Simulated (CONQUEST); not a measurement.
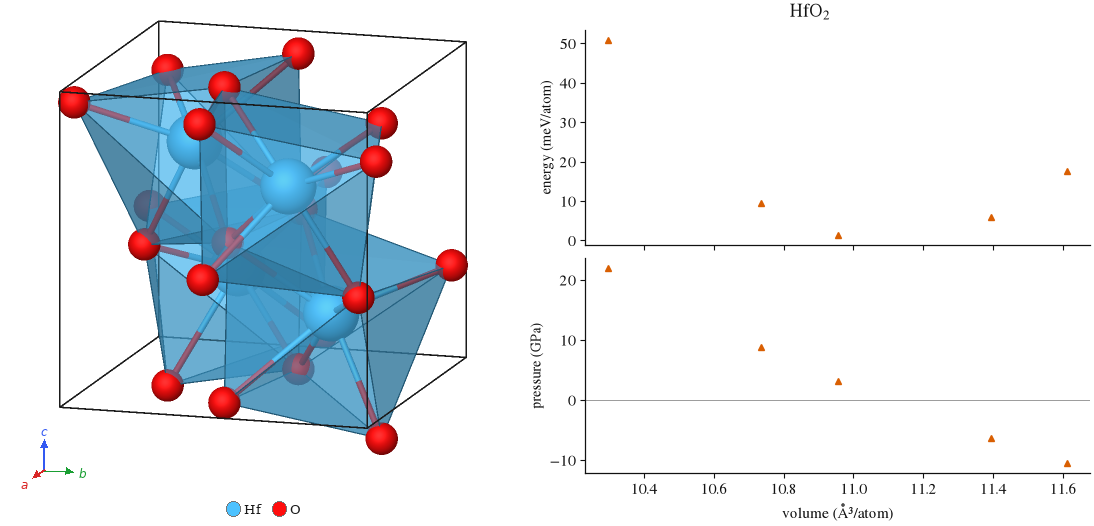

Plotted: energy and pressure against volume for HfO₂, space group Pca2_1 (No. 29). The conventional cell is drawn beside the plot.

Cell as given: a = 5.005 Å, b = 5.033 Å, c = 5.219 Å, α = 90.00°, β = 90.00°, γ = 90.00°; 12 atoms.

Calculation (CONQUEST 1.3): DFT in numerical atomic orbitals with pseudopotentials, no spin polarisation; energies at scaled volumes of the given cell, shape and fractions fixed, counted from the fit's minimum, third-order Birch-Murnaghan fit. Level: PBEsol.

k mesh 6×5×5; occupations Fermi–Dirac; smearing width 0.05 eV; potentials PseudoDojo NC PBEsol; program settings basis DZP, grid points 60,60,60.

The points at volume 10.52 Å³/atom and 11.17 Å³/atom are left out of the plot. What values does the calculation give there?

| volume (Å³/atom) | energy (meV/atom) | pressure (GPa) |
| --- | --- | --- |
| 10.52 | 25.76 | 14.96 |
| 11.17 | 0.49 | −1.75 |

Limits of the calculation: shape and atomic fractions are frozen while scaling, which makes layered, chain and framework solids too stiff.

Run time: the PBEsol equation of state behind this took 33 min on one thread of Intel Xeon Platinum 8488C (Sapphire Rapids). The host was shared with other jobs, which can slow a run.
